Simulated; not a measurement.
# Charge state +2 of Mg_i (4-fold void) in MgSc2S4 (Fd-3m)

How does the lattice of MgSc2S4 (Fd-3m) respond to Mg_i (4-fold void) at charge +2, and which states lie at the filling edge? The model is a cell of 56 host atoms with 1 Mg put in.

Main program and level: unnamed code; plane-wave PAW DFT, PBEsol and LDA; relaxation and single points of a defect supercell at fixed charge in a uniform background.

### Step 1. The starting structure

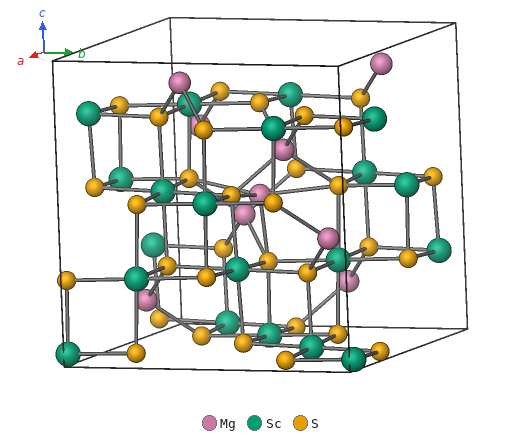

Start, viewed slightly off an axis; magnesium pink, scandium teal, sulfur orange. Some periodic images of atoms are drawn too.

The cell holds 57 atoms: 9 Mg, 16 Sc and 32 S. Cell: a = 10.581 Å, b = 10.581 Å, c = 10.581 Å, α = 90.0°, β = 90.0°, γ = 90.0°. It derives from MgSc2S4 (space group Fd-3m). Nearest the centre at fractional (0.162, 0.125, 0.088): Mg57 at 0.00 Å, Mg5 at 2.36 Å, Mg1 at 2.36 Å, S25 at 2.36 Å, S49 at 2.36 Å, S53 at 2.79 Å, S46 at 2.79 Å, S37 at 3.16 Å. The cell carries charge +2.

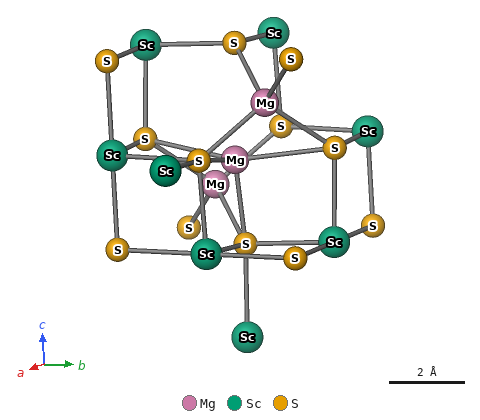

The atoms within 5 Å of the centre.

Known beforehand: the electronic dielectric constant, 6.61, and the static one, 15.67, from a response run on this crystal (DFPT, PBEsol) at that run's own cell.

The cell's shortest repeat is 10.6 Å.

### Step 2. Relaxation, PBEsol

Random displacements of about 0.05 Å break the site symmetry at the start, so that the relaxation can reach a distorted minimum if there is one. Forces are taken at one point at (¼, ¼, ¼). The cell holds 2 electrons fewer than the neutral one, with a uniform background that keeps it neutral on the whole.

The input, qp2.relax/input.yaml:

```yaml
crystal:
  lattice:
    - [10.58071308, 0.0, 0.0]
    - [0.0, 10.58071308, 0.0]
    - [0.0, 0.0, 10.58071308]
  atoms:
    - { symbol: Mg, position: [0.0, 0.0, 0.0] }
    - { symbol: Mg, position: [0.0, 0.5, 0.5] }
    - { symbol: Mg, position: [0.5, 0.0, 0.5] }
    - { symbol: Mg, position: [0.5, 0.5, 0.0] }
    - { symbol: Mg, position: [0.25, 0.25, 0.25] }
    - { symbol: Mg, position: [0.25, 0.75, 0.75] }
    - { symbol: Mg, position: [0.75, 0.25, 0.75] }
    - { symbol: Mg, position: [0.75, 0.75, 0.25] }
    - { symbol: Sc, position: [0.125, 0.125, 0.625] }
    - { symbol: Sc, position: [0.125, 0.625, 0.125] }
    - { symbol: Sc, position: [0.625, 0.125, 0.125] }
    - { symbol: Sc, position: [0.625, 0.625, 0.625] }
    - { symbol: Sc, position: [0.375, 0.375, 0.625] }
    - { symbol: Sc, position: [0.375, 0.875, 0.125] }
    - { symbol: Sc, position: [0.875, 0.375, 0.125] }
    - { symbol: Sc, position: [0.875, 0.875, 0.625] }
    - { symbol: Sc, position: [0.375, 0.125, 0.875] }
    - { symbol: Sc, position: [0.375, 0.625, 0.375] }
    - { symbol: Sc, position: [0.875, 0.125, 0.375] }
    - { symbol: Sc, position: [0.875, 0.625, 0.875] }
    - { symbol: Sc, position: [0.125, 0.375, 0.875] }
    - { symbol: Sc, position: [0.125, 0.875, 0.375] }
    - { symbol: Sc, position: [0.625, 0.375, 0.375] }
    - { symbol: Sc, position: [0.625, 0.875, 0.875] }
    - { symbol: S, position: [0.38308278, 0.11691722, 0.11691722] }
    - { symbol: S, position: [0.38308278, 0.61691722, 0.61691722] }
    - { symbol: S, position: [0.88308278, 0.11691722, 0.61691722] }
    - { symbol: S, position: [0.88308278, 0.61691722, 0.11691722] }
    - { symbol: S, position: [0.36691722, 0.36691722, 0.86691722] }
    - { symbol: S, position: [0.36691722, 0.86691722, 0.36691722] }
    - { symbol: S, position: [0.86691722, 0.36691722, 0.36691722] }
    - { symbol: S, position: [0.86691722, 0.86691722, 0.86691722] }
    - { symbol: S, position: [0.36691722, 0.13308278, 0.63308278] }
    - { symbol: S, position: [0.36691722, 0.63308278, 0.13308278] }
    - { symbol: S, position: [0.86691722, 0.13308278, 0.13308278] }
    - { symbol: S, position: [0.86691722, 0.63308278, 0.63308278] }
    - { symbol: S, position: [0.11691722, 0.11691722, 0.38308278] }
    - { symbol: S, position: [0.11691722, 0.61691722, 0.88308278] }
    - { symbol: S, position: [0.61691722, 0.11691722, 0.88308278] }
    - { symbol: S, position: [0.61691722, 0.61691722, 0.38308278] }
    - { symbol: S, position: [0.38308278, 0.38308278, 0.38308278] }
    - { symbol: S, position: [0.38308278, 0.88308278, 0.88308278] }
    - { symbol: S, position: [0.88308278, 0.38308278, 0.88308278] }
    - { symbol: S, position: [0.88308278, 0.88308278, 0.38308278] }
    - { symbol: S, position: [0.13308278, 0.36691722, 0.63308278] }
    - { symbol: S, position: [0.13308278, 0.86691722, 0.13308278] }
    - { symbol: S, position: [0.63308278, 0.36691722, 0.13308278] }
    - { symbol: S, position: [0.63308278, 0.86691722, 0.63308278] }
    - { symbol: S, position: [0.13308278, 0.13308278, 0.86691722] }
    - { symbol: S, position: [0.13308278, 0.63308278, 0.36691722] }
    - { symbol: S, position: [0.63308278, 0.13308278, 0.36691722] }
    - { symbol: S, position: [0.63308278, 0.63308278, 0.86691722] }
    - { symbol: S, position: [0.11691722, 0.38308278, 0.11691722] }
    - { symbol: S, position: [0.11691722, 0.88308278, 0.61691722] }
    - { symbol: S, position: [0.61691722, 0.38308278, 0.61691722] }
    - { symbol: S, position: [0.61691722, 0.88308278, 0.11691722] }
    - { symbol: Mg, position: [0.161988, 0.125, 0.088012] }
  host:
    repeats: [1, 1, 1]
    atoms:
      - { symbol: Mg, position: [0.0, 0.0, 0.0] }
      - { symbol: Mg, position: [0.0, 0.5, 0.5] }
      # ... 54 more atoms of the perfect host
total_charge: 2
basis:
  ecutwfc: 420
  xc_grid: 2
hamiltonian:
  xc: pbesol
kpoints:
  mp_grid: { grid: [1, 1, 1], shift: [0.25, 0.25, 0.25] }
scf:
  occupations: { method: fixed }
  max_iter: 80
output:
  forces: true
  charged_corrections:
    epsilon: 6.61
    static_epsilon: 15.67
    defect_position: [0.161988, 0.125, 0.088012]
relax:
  f_tol: 0.02
  max_steps: 80
  random_displacement: { amplitude: 0.05, seed: 4863 }
checkpoint:
  write: "../qp2.relax.run"
  compress: false
  write_wavefunctions: true
  write_every: 100000
```

On the command line:

```sh
dft run input.yaml --threads 4 --pin off --max-ram 14131MiB --backend cpu --events-out ev --progress --plain --runs-dir out
```

Numbers of over 12 decimals in the logs are rounded to 6 here.

The program printed:

```text
[... repeated set-up lines and file paths are left out, and long positions are rounded to six places ...]
Engine: dft, x86_64-unknown-linux-gnu
Pseudopotentials: kind: paw
Pseudopotential: Mg, paw, valence charge 10, recommended cutoff 420 eV (normal), Mg.paw
Pseudopotential: Sc, paw, valence charge 11, recommended cutoff 420 eV (normal), Sc.paw
Pseudopotential: S, paw, valence charge 6, recommended cutoff 420 eV (normal), S.paw
Functional definition: PBEsol
  exchange = pbesol_x
  correlation = pbesol_c
Crystal: 57 atoms, lattice volume = 1184.527 Å³
Basis set: ecut = 420 eV, 23031 PW (Γ), exchange–correlation on 144×144×144 points (8 copies of the dense FFT grid, shifted against one another)
Bands: 285, of which v1, the nominal top of the filled ones, is band 228 counted from 1 (227 counted from 0)
Symmetry: 1 space group operations
k-points: 1
Non-local potential: Mg, projectors of the file, l = 0: 3, l = 1: 2, l = 2: 1
Non-local potential: Sc, projectors of the file, l = 0: 3, l = 1: 2, l = 2: 3, l = 3: 1
Non-local potential: S, projectors of the file, l = 0: 2, l = 1: 2, l = 2: 2
PAW form: soft (Blöchl's): semilocal exchange-correlation on the pseudo side does not see the compensation charge
PAW frozen core: Mg, regenerated for the run's functional, and the local potential with it (the file was generated under x = pbe(κ = 0.804, μ = 0.219515), c = pbe(β = 0.066725))
PAW frozen core: Sc, regenerated for the run's functional, and the local potential with it (the file was generated under x = pbe(κ = 0.804, μ = 0.219515), c = pbe(β = 0.066725))
PAW frozen core: S, regenerated for the run's functional, and the local potential with it (the file was generated under x = pbe(κ = 0.804, μ = 0.219515), c = pbe(β = 0.066725))
PAW one-centre angular grid: Mg, 110 points (default); XC on 64 Gauss nodes
PAW one-centre angular grid: Sc, 590 points (default); XC on 64 Gauss nodes
PAW one-centre angular grid: S, 110 points (default); XC on 64 Gauss nodes
Initial density: superposition of atomic densities (neutral atoms scaled as one to the charged cell's electrons: chi_scale 0, normalization atom), corrected by the library's trained network
Initial wavefunctions: pseudopotential atomic-orbital guess
Functional: x = pbesol(κ = 0.804, μ = 0.123457), c = pbesol(β = 0.046)
SCF iter   1: F=—  HF=-79422.024431 eV  |F-HF|=—  |Δ(HF+E_count)|=         —  Δρ=8.92e-3  dr2=1.73e0  ethr=1.77e-3  ⟨swp⟩=5.0  Hψ=764  notcnv=0  defer=52
preconditioner: auto → Resta (q_TF=auto, 2.327 Å⁻¹)  ε∞=6.4  [insulator: Δε(μ)=1.359 eV  Ē_g=7.402 eV  n_scr=250 (ndim 8)  ℏωp=17.3 eV  f_vac=0.021  ε∞_Penn≈6.4]
SCF iter   2: F=—  HF=-79421.632734 eV  |F-HF|=—  |Δ(HF+E_count)|=   3.92e-1  Δρ=2.60e-3  dr2=8.72e-2  ethr=3.79e-4  ⟨swp⟩=3.0  Hψ=401  notcnv=0  defer=55
SCF iter   3: F=—  HF=-79421.613112 eV  |F-HF|=—  |Δ(HF+E_count)|=   1.96e-2  Δρ=1.38e-3  dr2=2.88e-2  ethr=1.91e-5  ⟨swp⟩=3.0  Hψ=413  notcnv=0  defer=55
SCF iter   4: F=—  HF=-79421.605695 eV  |F-HF|=—  |Δ(HF+E_count)|=   7.42e-3  Δρ=2.27e-4  dr2=1.07e-3  ethr=6.32e-6  ⟨swp⟩=3.0  Hψ=466  notcnv=0  defer=55
SCF iter   5: F=—  HF=-79421.606138 eV  |F-HF|=—  |Δ(HF+E_count)|=   4.43e-4  Δρ=9.94e-5  dr2=2.11e-4  ethr=2.34e-7  ⟨swp⟩=2.0  Hψ=486  notcnv=0  defer=55
SCF iter   6: F=—  HF=-79421.606108 eV  |F-HF|=—  |Δ(HF+E_count)|=   3.02e-5  Δρ=3.17e-5  dr2=1.84e-5  ethr=4.62e-8  ⟨swp⟩=2.0  Hψ=451  notcnv=0  defer=55
SCF iter   7: F=-79421.606109 eV  HF=-79421.606109 eV  |F-HF|=2.61e-7  |Δ(HF+E_count)|=   4.17e-7  Δρ=8.27e-6  dr2=1.35e-6  ethr=2.19e-9  ⟨swp⟩=4.0  Hψ=910  notcnv=0
SCF 1 converged in 7 iterations: F = -79421.606109 eV  dr2 = 1.35e-6
  greatest PAW one-centre occupation: 1.000 electrons in one spin orbital (limit 2), on the Mg atom at site 0 (counted from 0), in its partial waves of l = 0
relax step   1: F+E_penalty+E_count = -79421.60610883 eV  Δ(F+E_penalty+E_count) = +0.000e0 eV  max|allowed force component| = 2.732e0 eV/Å  Δτ_max = 0.0000 Å  (7 SCF iters, dr2 threshold 1.00e-5 eV, accepted)
[... the SCF cycles and remarks between the steps are left out from here to the last step ...]
relax step   2: F+E_penalty+E_count = -79423.61525250 eV  Δ(F+E_penalty+E_count) = -2.009e0 eV  max|allowed force component| = 1.139e0 eV/Å  Δτ_max = 0.1948 Å  (5 SCF iters, dr2 threshold 1.00e-4 eV, accepted)
relax step   3: F+E_penalty+E_count = -79424.16431036 eV  Δ(F+E_penalty+E_count) = -5.491e-1 eV  max|allowed force component| = 3.708e-1 eV/Å  Δτ_max = 0.1970 Å  (5 SCF iters, dr2 threshold 8.11e-5 eV, accepted)
relax step   4: F+E_penalty+E_count = -79424.28877781 eV  Δ(F+E_penalty+E_count) = -1.245e-1 eV  max|allowed force component| = 1.485e-1 eV/Å  Δτ_max = 0.2000 Å  (6 SCF iters, dr2 threshold 1.46e-5 eV, accepted)
relax step   5: F+E_penalty+E_count = -79424.30681497 eV  Δ(F+E_penalty+E_count) = -1.804e-2 eV  max|allowed force component| = 1.368e-2 eV/Å  Δτ_max = 0.1108 Å  (6 SCF iters, dr2 threshold 2.34e-6 eV, accepted)
iter 1 solved again at ethr=1.88e-10 eV; its pass at ethr=3.10e-3 eV (dr2=8.56e-7 eV) is discarded
SCF iter   1: F=—  HF=-79424.306655 eV  |F-HF|=—  |Δ(HF+E_count)|=         —  Δρ=6.09e-6  dr2=8.69e-7  ethr=1.88e-10  ⟨swp⟩=1.0  Hψ=692  notcnv=0  defer=51
SCF iter   2: F=—  HF=-79424.306815 eV  |F-HF|=—  |Δ(HF+E_count)|=   1.60e-4  Δρ=3.66e-6  dr2=3.93e-7  ethr=1.88e-10  ⟨swp⟩=2.0  Hψ=462  notcnv=0  defer=51
SCF iter   3: F=—  HF=-79424.306815 eV  |F-HF|=—  |Δ(HF+E_count)|=   1.73e-7  Δρ=1.99e-6  dr2=1.21e-7  ethr=8.63e-11  ⟨swp⟩=2.0  Hψ=461  notcnv=0  defer=51
SCF iter   4: F=-79424.306815 eV  HF=-79424.306815 eV  |F-HF|=3.39e-9  |Δ(HF+E_count)|=   5.76e-8  Δρ=1.13e-6  dr2=1.67e-8  ethr=2.19e-11  ⟨swp⟩=4.0  Hψ=823  notcnv=0
SCF 6 converged in 4 iterations: F = -79424.306815 eV  dr2 = 1.67e-8
relax step   6: F+E_penalty+E_count = -79424.30681524 eV  Δ(F+E_penalty+E_count) = -2.648e-7 eV  max|allowed force component| = 1.395e-2 eV/Å  Δτ_max = 0.0000 Å  (4 SCF iters, accepted)
NSCF: frozen V_eff on 1 k-points
the band table was solved once a step of the walk had ended and its energy, with any forces and stress, was formed, with the checks that follow a solve (1158 applications of the Hamiltonian). They found nothing against the state; [...]
SCF converged after 4 iterations
Free energy (F): -79424.306815 eV
Harris-Foulkes:  -79424.306815 eV  (|F-HF|=3.39e-9)
Internal energy: -79424.306815 eV  (E = F + TS)
E sigma→0 (E₀):  -79424.306815 eV
Fermi energy:    5.962244 eV
--- Per-component energies (eV) ---
  E_band       = -6104.586458
  E_kinetic    = 8297.109597
  E_local      = -34875.791952  (includes V_loc(G=0)·N_el)
  E_nonlocal   = 3064.777826
  E_hartree    = 12427.897699
  E_xc         = -5011.444916
  E_vxc        = -5219.126046  (∫ρ·V_xc dr)
  E_paw        = -36120.068329  (= ΣΔE_a)
  E_vpaw       = -2227.356730  (= ΣTr[D̂ρ^β])
  E_aug_tail   = 0.000187  (compensation charges beyond the density's cutoff)
  E_ewald      = -27211.363466
  E_core_change = 4.576539  (= ΣΔE_core)
  E_smearing   = -0.000000  (= −TS)
  E_closure    = -0.000000  (closes the sum)
  E_deformation_potential = 27.414179  (in the stress; not in F)
  Σ components = -79424.306815   (vs F -79424.306815, Δ=0.00e0)
--- Forces (eV/Å), atoms counted from 1 ---
  atom   1  Mg     0.01301350     0.00910599     0.00379779
  atom   2  Mg     0.00130441    -0.00126288    -0.00156964
  [... 2 atoms left out ...]
  atom   5  Mg    -0.00523401    -0.00958235    -0.01394682
  [... 11 atoms left out ...]
  atom  17  Sc     0.00595123    -0.00097739    -0.00253354
  [... 7 atoms left out ...]
  atom  25  S      0.00105534    -0.00385132    -0.00465035
  [... 9 atoms left out ...]
  atom  35  S     -0.00471963     0.00079260     0.00085228
  [... 1 atom left out ...]
  atom  37  S     -0.00131849    -0.00433369     0.00335001
  [... 8 atoms left out ...]
  atom  46  S      0.00007302    -0.00678032    -0.00013471
  [... 2 atoms left out ...]
  atom  49  S      0.00598481     0.00397710     0.00073662
  [... 3 atoms left out ...]
  atom  53  S     -0.00177645     0.00421130     0.00017078
  [... 3 atoms left out ...]
  atom  57  Mg    -0.00614243    -0.00087176     0.00597488
  max |Σ_I F_I| component: 1.63e-5 eV/Å
--- Charged-cell corrections in eV (Makov–Payne, q = +2.000 e, ε = 15.670) ---
  F (periodic)     = -79424.306815  (uncorrected; the corrections below are reported, never added to it)
  E_corr1          = +0.492836  (monopole, q²α_M/2εL)
  F Makov-Payne    = -79423.813979  (F + E_corr1; no measured alignment; for a localised charge, not one spread in a band: unchecked)
  no potential alignment in this run, which stands beside a crystal: run the host's input off dft write-host-input, and read the two finished runs by dft place-levels (neither reads a slab, a wire or a sheet, whose cell leaves a vacuum)
--- Band table (eV) ---
  k-point 0: bands = ["-68.9441", "-68.4503", "-68.4500", "-68.1599", [... 277 left out ...] "10.2148", "10.2316", "10.2639", "10.2641"]
--- Relaxed structure (6 steps of the walk, 6 accepted, 0 SCFs on fresh bases) ---
  F+E_penalty+E_count = -79424.30681524 eV   max|allowed force component| = 1.395e-2 eV/Å
  atoms:
    - { symbol: Mg, position: [-0.024624, -0.024885, -0.023888] }
    - { symbol: Mg, position: [0.003707, 0.499860, 0.500142] }
    [... 2 atoms left out ...]
    - { symbol: Mg, position: [0.273824, 0.273764, 0.274418] }
    [... 11 atoms left out ...]
    - { symbol: Sc, position: [0.375908, 0.124487, 0.873742] }
    [... 7 atoms left out ...]
    - { symbol: S, position: [0.373218, 0.121856, 0.122035] }
    [... 9 atoms left out ...]
    - { symbol: S, position: [0.877153, 0.127607, 0.127633] }
    [... 1 atom left out ...]
    - { symbol: S, position: [0.122112, 0.121464, 0.372641] }
    [... 8 atoms left out ...]
    - { symbol: S, position: [0.128127, 0.876512, 0.127531] }
    [... 2 atoms left out ...]
    - { symbol: S, position: [0.127646, 0.127083, 0.876527] }
    [... 3 atoms left out ...]
    - { symbol: S, position: [0.122327, 0.372530, 0.121719] }
    [... 3 atoms left out ...]
    - { symbol: Mg, position: [0.125632, 0.124572, 0.124111] }
```

Wall time 66 s (4 threads of Intel Xeon Platinum 8375C at 2.90GHz (Ice Lake), shared host); peak memory 2.1 GiB.

Relaxation path:

```
step  energy less that of the first step (eV)  largest force component (eV/Å)
   1                                   0.0000                          2.7317
   2                                  -2.0091                          1.1393
   3                                  -2.5582                          0.3708
   4                                  -2.6827                          0.1485
   5                                  -2.7007                          0.0137
   6                                  -2.7007                          0.0139
```

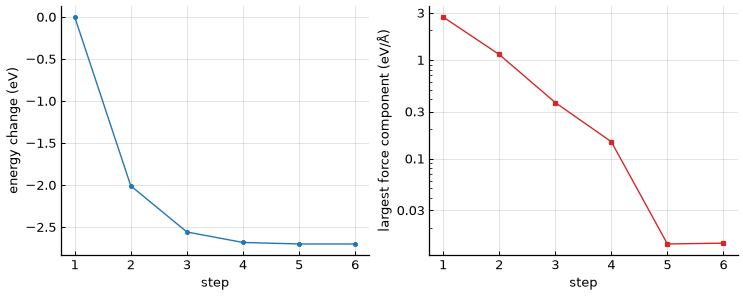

Energy and largest force along the relaxation.

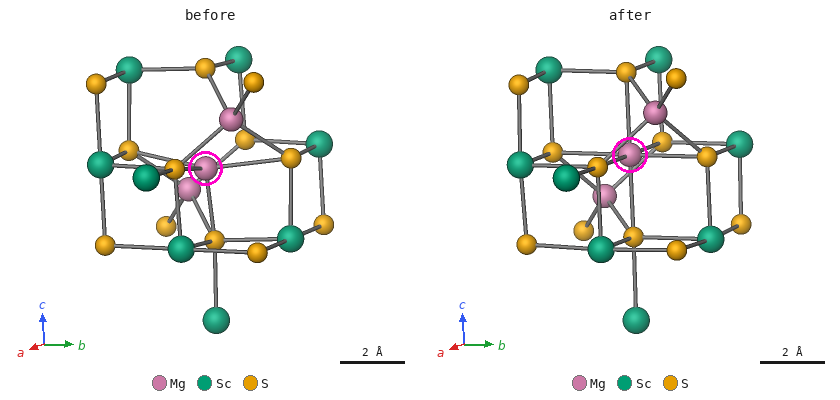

Before and after: the atoms that start within 5 Å of the centre. Mg57, which moves most, is ringed if it is among them.

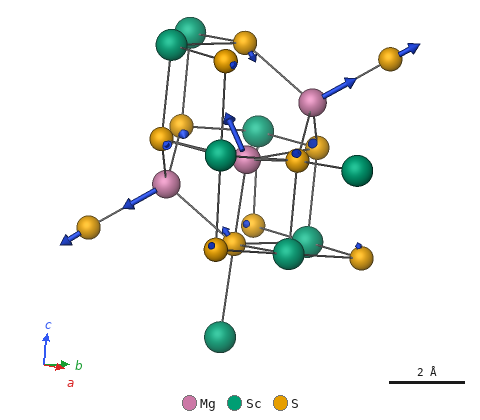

Displacements in the relaxation from the typed sites near the centre, exaggerated, the mean shift taken out; the longest in the cell stands for 0.54 Å.

The atoms that moved most (Å, from the sites as typed, ahead of the random displacement, the mean shift of all atoms taken out):

```
atom      dx      dy      dz  length
Mg57  -0.379   0.001   0.378   0.535
 Mg5   0.258   0.257   0.254   0.444
 Mg1  -0.255  -0.258  -0.257   0.444
 S32  -0.150  -0.156  -0.167   0.274
 S41   0.166   0.157   0.151   0.274
 S37   0.061   0.054  -0.114   0.140
 S35   0.114  -0.052  -0.062   0.140
 S46  -0.046   0.107  -0.063   0.132
```

The largest force component ends at 0.0139 eV/Å, within the tolerance of 0.02 eV/Å. The energy fell by 2.70 eV, counted from the randomly displaced start.

Neighbours of Mg57 at the end:

```
atom  distance (Å)
 S49         2.620
 S25         2.620
 S53         2.624
 S46         2.625
 S35         2.630
 S37         2.630
 Mg5         2.735
 Mg1         2.735
```

(Continued in part 2 of 2.)

[Logs are printed without paths, hosts, clocks, repeated set-up lines and the standing remarks that a program may print on its own settings, such as how far it seeks lower states.]

[Hosts, paths, dates, database ids (printed as entryN), source tags and the programs' standing remarks are cut or masked in the printed files.]

[A defect's name tells the site on which it was built; relaxed atoms can leave that site.]

[For some hosts the program warned that the k-mesh of the response run may be too coarse for force constants and the static dielectric constant; such warnings are not shown here.]
